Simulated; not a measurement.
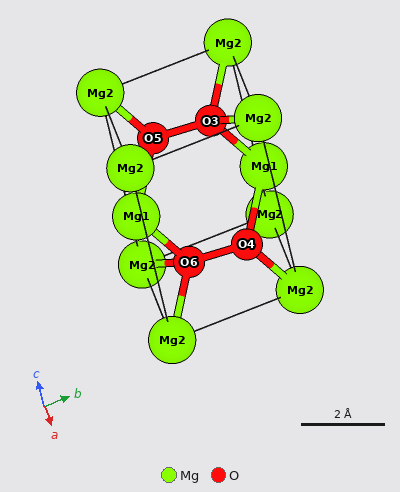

Figure 1. The input geometry (ball-and-stick view of the cell of the calculation, seen at an oblique angle; atoms are numbered from 1 in the order of the input). An atom can appear more than once, as a periodic image. Near neighbours in the periodic cell (some may lie outside the picture): Mg has 6 O at 2.08 Å; O has 3 Mg at 2.08 Å and 1 O at 1.47 Å.

**Run report: MgO$_{2}$, single-point calculation**

The run: single-point calculation of MgO$_{2}$ (R-3m, 6 atoms in the cell). Method and program: DFT PBEsol, scalar-relativistic, plane waves, PAW, no spin polarisation.

The structure derives from a Materials Project entry. It belongs to a series of runs on one base structure; here: the relaxed cell repeated 2 times. Figures and captions count atoms from 1; the log counts them from 0 in places.

### Input file
```yaml
crystal:
  lattice:
    - [3.1676469373, 0.0, 0.0]
    - [-1.5838234687, -0.914420906, -3.4573706248]
    - [0.0, 5.4865254359, 0.0]
  atoms:
    - { symbol: Mg, position: [0.5, 0.0, 0.5] }
    - { symbol: Mg, position: [0.0, 0.0, 0.0] }
    - { symbol: O, position: [0.3562849402, 0.7125698805, 0.7854283134] }
    - { symbol: O, position: [0.8562849402, 0.7125698805, 0.2854283134] }
    - { symbol: O, position: [0.1437150598, 0.2874301195, 0.7145716866] }
    - { symbol: O, position: [0.6437150598, 0.2874301195, 0.2145716866] }
basis:
  ecutwfc: 420
kpoints:
  mp_grid: { grid: [10, 10, 6] }
hamiltonian:
  xc: pbesol
scf:
  occupations: { method: gaussian, width: 0.05 }
output:
  forces: true
  stress: true
  eigenvalues: true
```

Machine: 2 threads of Intel Xeon (Sapphire Rapids), 32 GiB of memory available, shared host.

Command:
```bash
dft run input.yaml --threads 2 --pin off --max-ram 5120MiB --backend cpu --events-out ev --progress --plain --runs-dir out
```

### Output
```
Engine: dft, x86_64-unknown-linux-gnu
Pseudopotentials: kind: paw
Pseudopotential: Mg, paw, valence charge 10, recommended cutoff 420 eV (normal), Mg.paw
Pseudopotential: O, paw, valence charge 6, recommended cutoff 420 eV (normal), O.paw
Functional definition: PBEsol
  exchange = pbesol_x
  correlation = pbesol_c
Crystal: 6 atoms, lattice volume = 60.087 Å³
Basis set: ecut = 420 eV, 1183 PW (Γ), exchange–correlation on 48×54×80 points (8 copies of the dense FFT grid, shifted against one another)
Bands: 28, of which v1, the nominal top of the filled ones, is band 22 counted from 1 (21 counted from 0)
Symmetry: 8 space group operations
Space group: R-3m (ITA 166), of the structure as read, at distance tolerance 3.9e-5 Å
k-points: 172 of 600
Non-local potential: Mg, projectors of the file, l = 0: 3, l = 1: 2, l = 2: 1
Non-local potential: O, projectors of the file, l = 0: 2, l = 1: 2, l = 2: 1
PAW form: soft (Blöchl's): semilocal exchange-correlation on the pseudo side does not see the compensation charge
PAW frozen core: Mg, regenerated for the run's functional, and the local potential with it (the file was generated under x = pbe(κ = 0.804, μ = 0.2195149727645171), c = pbe(β = 0.06672455060314922))
PAW frozen core: O, regenerated for the run's functional, and the local potential with it (the file was generated under x = pbe(κ = 0.804, μ = 0.2195149727645171), c = pbe(β = 0.06672455060314922))
PAW one-centre angular grid: Mg, 110 points (default); XC on 64 Gauss nodes
PAW one-centre angular grid: O, 110 points (default); XC on 64 Gauss nodes
Initial density: superposition of atomic densities (neutral atoms: chi_scale 0, normalization atom), corrected by the library's trained network
Initial wavefunctions: pseudopotential atomic-orbital guess
Functional: x = pbesol(κ = 0.804, μ = 0.12345679012345678), c = pbesol(β = 0.046)
SCF iter   1: F=—  HF=-6067.351062 eV  |F-HF|=—  |Δ(HF+E_count)|=         —  Δρ=1.37e-2  dr2=9.97e-2  ethr=1.77e-3  ⟨swp⟩=6.0  Hψ=21103  notcnv=0
preconditioner: auto → Resta (q_TF=auto, 2.590 Å⁻¹)  ε∞=3.8  [insulator: Δε(μ)=2.471 eV  Ē_g=15.277 eV  σ=0.050 eV  W_gap=1.00  n_scr=18 (ndim 8)  ℏωp=25.3 eV  f_vac=0.036  D(μ)=0.00/eV (n_scr^D=0)  ε∞_Penn≈3.8]
SCF iter   2: F=—  HF=-6067.321051 eV  |F-HF|=—  |Δ(HF+E_count)|=   3.00e-2  Δρ=3.17e-3  dr2=4.55e-3  ethr=2.27e-4  ⟨swp⟩=2.1  Hψ=8179  notcnv=0  defer=329
SCF iter   3: F=—  HF=-6067.320540 eV  |F-HF|=—  |Δ(HF+E_count)|=   5.11e-4  Δρ=1.45e-3  dr2=6.11e-4  ethr=1.03e-5  ⟨swp⟩=2.4  Hψ=7482  notcnv=0  defer=157
automatic band count: iteration 3 solves 27 bands in place of 28: the levels show a gap, and the empty bands left out lie too high to hold charge; the band table lists the bands solved (type scf.n_extra_bands for more)
SCF iter   4: F=—  HF=-6067.320633 eV  |F-HF|=—  |Δ(HF+E_count)|=   9.24e-5  Δρ=1.94e-4  dr2=1.82e-5  ethr=1.39e-6  ⟨swp⟩=2.0  Hψ=5869  notcnv=0  defer=157
SCF iter   5: F=—  HF=-6067.320629 eV  |F-HF|=—  |Δ(HF+E_count)|=   3.66e-6  Δρ=4.91e-5  dr2=1.25e-6  ethr=4.14e-8  ⟨swp⟩=2.4  Hψ=7279  notcnv=0  defer=157
SCF iter   6: F=-6067.320630 eV  HF=-6067.320630 eV  |F-HF|=1.91e-8  |Δ(HF+E_count)|=   5.18e-7  Δρ=6.64e-6  dr2=3.38e-8  ethr=2.27e-10  ⟨swp⟩=8.9  Hψ=21154  notcnv=0
SCF 1 converged in 6 iterations: F = -6067.320630 eV  dr2 = 3.38e-8
  greatest PAW one-centre occupation: 1.000 electrons in one spin orbital (limit 2), on the Mg atom at site 1 (counted from 0), in its partial waves of l = 0
```

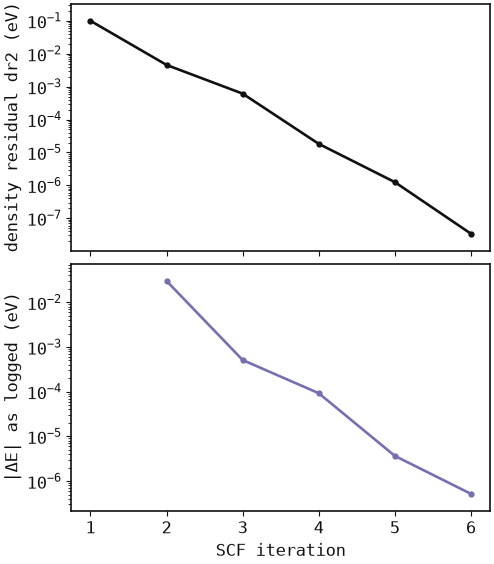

Figure 2. Convergence of the self-consistent field: density residual dr2 and size of the energy change against the SCF iteration. The residual falls at every step.

```
SCF converged after 6 iterations
Free energy (F): -6067.320630 eV
Harris-Foulkes:  -6067.320630 eV  (|F-HF|=1.91e-8)
Internal energy: -6067.320630 eV  (E = F + TS)
E sigma→0 (E₀):  -6067.320630 eV
Fermi energy:    8.039045 eV
--- Per-component energies (eV) ---
  E_band       = -691.825728
  E_kinetic    = 852.883911
  E_local      = -4230.807082  (includes V_loc(G=0)·N_el)
  E_nonlocal   = 385.710272
  E_hartree    = 1471.268226
  E_xc         = -349.594702
  E_vxc        = -449.448721  (∫ρ·V_xc dr)
  E_paw        = -1169.661603  (= ΣΔE_a)
  E_vpaw       = -192.705325  (= ΣTr[D̂ρ^β])
  E_aug_tail   = 0.009785  (compensation charges beyond the density's cutoff)
  E_ewald      = -3027.388312
  E_core_change = 0.258876  (= ΣΔE_core)
  E_smearing   = -0.000000  (= −TS)
  E_closure    = 0.000000  (closes the sum)
  Σ components = -6067.320630   (vs F -6067.320630, Δ=0.00e0)
--- Forces (eV/Å), atoms counted from 1 ---
  atom   1  Mg    -0.00000000     0.00000000     0.00000000
  atom   2  Mg     0.00000000     0.00000000     0.00000000
  atom   3  O     -0.00000000     0.00000822    -0.00015642
  atom   4  O     -0.00000000     0.00000822    -0.00015642
  atom   5  O      0.00000000    -0.00000822     0.00015642
  atom   6  O      0.00000000    -0.00000822     0.00015642
  max |Σ_I F_I| component: 6.94e-18 eV/Å
--- Stress (GPa, compression-positive) ---
       -0.014678      -0.000000      -0.000000
       -0.000000      -0.014195      -0.000377
       -0.000000      -0.000379      -0.018943
  P = ⅓ Tr σ = -0.0159 GPa (-0.159 kbar)
--- Band table (eV; the first three rows and the last of 172) ---
  k-point 0: bands = ["-66.2506", "-66.2478", "-33.2247", "-33.2132", "-33.2074", "-33.1917", "-33.1832", "-33.1832", "-14.8466", "-14.2914", "-8.0260", "-7.6864", "-1.2149", "-0.1354", "0.4464", "2.9196", "3.2834", "3.2834", "5.4898", "5.6059", "5.9497", "5.9497", "11.1731", "11.3988", "11.8598", "15.4028", "17.1992"]
  k-point 1: bands = ["-66.2504", "-66.2480", "-33.2219", "-33.2129", "-33.2077", "-33.1911", "-33.1859", "-33.1837", "-14.8118", "-14.3313", "-8.0028", "-7.7091", "-1.1603", "-0.2952", "0.7041", "2.9425", "3.0770", "3.2581", "5.5193", "5.5977", "5.8946", "5.9178", "11.2437", "11.5700", "11.9658", "15.1461", "17.3532"]
  k-point 2: bands = ["-66.2499", "-66.2485", "-33.2147", "-33.2119", "-33.2085", "-33.1935", "-33.1896", "-33.1853", "-14.7153", "-14.4382", "-7.9400", "-7.7710", "-1.0093", "-0.5483", "1.2327", "2.5483", "3.0065", "3.1887", "5.5991", "5.6009", "5.7701", "5.8310", "11.4132", "11.6735", "12.5597", "14.4453", "17.8098"]
  k-point 171: bands = ["-66.2478", "-66.2478", "-33.2185", "-33.2183", "-33.2087", "-33.2079", "-33.1974", "-33.1972", "-14.2956", "-14.1946", "-8.4191", "-8.0466", "-0.4063", "0.1538", "1.5131", "1.5758", "2.1218", "2.2976", "4.8273", "4.8274", "5.8584", "6.0838", "10.7745", "11.2542", "15.6372", "15.9972", "16.9401"]
```

### Key numbers

- outcome: converged
- space group (tolerance 0.01 Å): R-3m (166)
- electrons treated: 44
- free energy: −6067.3206 eV
- Fermi energy: 8.039 eV
- gap on the k-point mesh: 2.48 eV
- pressure: −0.02 GPa
- largest force (length of the vector): under 0.001 eV/Å
- wall time: 4.5 s (CPU time 8.7 s)
- peak memory: 0.49 GiB
